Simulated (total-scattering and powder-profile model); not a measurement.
# Preferred orientation in the powder pattern of Li₂MnGeO₄

Li₂MnGeO₄, orthorhombic, space group Pmn2₁ (No. 31), a = 6.519 Å, b = 5.561 Å and c = 5.157 Å (computed by DFT). The lines were simulated for X-rays of 0.7293 Å, once for crystallites that point in all directions alike and once for a sample with a preferred orientation. Lines that stand closer than their width are drawn as one, and each pattern is scaled to its own strongest.

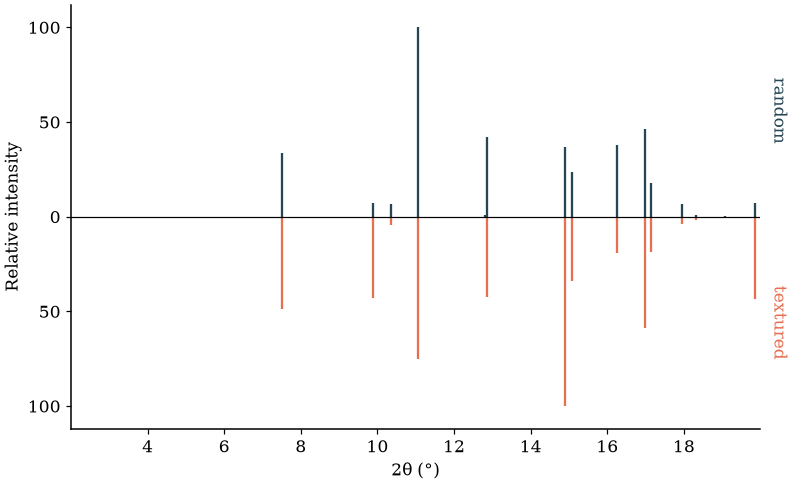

(210) at 14.9° changes most, from 37 % to 100 % of the strongest peak. The texture follows the March–Dollase function with parameter 0.5, under 1: crystallites lie mostly with (110) planes parallel to the sample's surface, as plates do, and reflections of planes near to them gain. All lines stay in place. Only the intensities mislead, for instance when they are used to find atomic positions or phase fractions. Whether Li₂MnGeO₄ takes this structure at room conditions isn't tested here.
